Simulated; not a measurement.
## Single-point calculation, with input and output: CS2

CS2, computed with RKS B3LYP-D4/6-31G.

The geometry is one partner of a complex, in the basis of both. The input adds 3 ghost centres (basis functions without nuclei or electrons, not drawn) at the places of a partner molecule, so the energy is that in the basis of the pair. The geometry comes from this level: PBE0-D4/def2-TZVP.

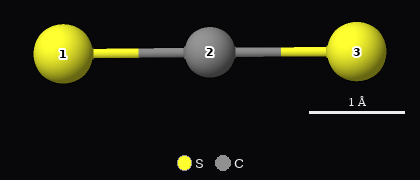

Figure 1. The structure (ball-and-stick view, seen on its broad side; atoms are numbered from 1 in the order of the input). Bond lengths as drawn: C–S 1.55 Å.

**Input file**
```yaml
crystal:
  periodic: [false, false, false]
  atoms:
    - {symbol: S, position_ang: [1.452386, -0.942442, 1.524339]}
    - {symbol: C, position_ang: [0.189226, -0.069422, 1.717148]}
    - {symbol: S, position_ang: [-1.076117, 0.804246, 1.901409]}
basis:
  gaussian:
    orbitals: 6-31G
    ghost_atoms:
      - {symbol: Se, position_ang: [-0.352667, -0.018193, -2.373995]}
      - {symbol: H, position_ang: [-1.101300, 0.356255, -1.168846]}
      - {symbol: H, position_ang: [0.888473, -0.130344, -1.600054]}
hamiltonian: {xc: {name: B3LYP}, dispersion: d4}
```

Run as:
```bash
dft run in.yaml --threads 4 --pin off --events-out ev --progress --plain --max-ram 9574MiB
```

**Output**
```
Functional definition: B3LYP
  name "B3LYP"
  cite "Stephens, Devlin, Chabalowski & Frisch, J. Phys. Chem. 98, 11623 (1994) doi:10.1021/j100096a001"
  cite "Becke, Phys. Rev. A 38, 3098 (1988) doi:10.1103/PhysRevA.38.3098"
  cite "Lee, Yang & Parr, Phys. Rev. B 37, 785 (1988) doi:10.1103/PhysRevB.37.785"
  cite "Vosko, Wilk & Nusair, Can. J. Phys. 58, 1200 (1980) doi:10.1139/p80-159"
  parameter a0 = 0.2
  parameter ax = 0.72
  parameter ac = 0.81
  exchange = (1 - a0 - ax)*slater_x + ax*b88_x + a0*exact_x
  correlation = (1 - ac)*vwn_rpa_c + ac*lyp_c
629 factors; integrals over basis functions are off by at most 9.5e-4 eV
mean field evaluation 1: about -22705.0085 eV, gradient 1.3e1 eV
mean field evaluation 2: about -22704.3796 eV, gradient 2.0e1 eV
mean field evaluation 4: about -22705.4734 eV, gradient 4.1e-1 eV
mean field evaluation 8: about -22705.5230 eV, gradient 3.0e-2 eV
mean field -22705.52297553 eV, -834.4125789945 hartree, gradient 8.5e-6 eV, S^2 0.000000; 0 other end points of the search recorded, 0 dependent functions left out
reference -22705.52319976 eV, -834.4125872346 hartree; 19, 19 occupied and 49, 49 virtual orbitals, 629 factors
Total energy: -22705.65173199 eV, -834.4173107071 hartree
```

**Results in brief**

```json
{"quantity": "outcome", "value": "converged"}
{"quantity": "total energy", "value": "−22705.6517 eV"}
{"quantity": "mean-field energy", "value": "−22705.5232 eV"}
{"quantity": "dispersion energy", "value": "−0.1285 eV"}
{"quantity": "SCF solution under orbital rotations", "value": "stable"}
{"quantity": "hardware", "value": "4 threads of AMD EPYC, 15 GiB of memory available, shared host"}
{"quantity": "peak memory", "value": "0.47 GiB"}
```

Timing: the B3LYP-D4/6-31G run behind this (3 atoms in its input) took 0.25 s of wall time on 4 threads of AMD EPYC 9R45. The machine was shared, so the time is rough. The program was a development build.
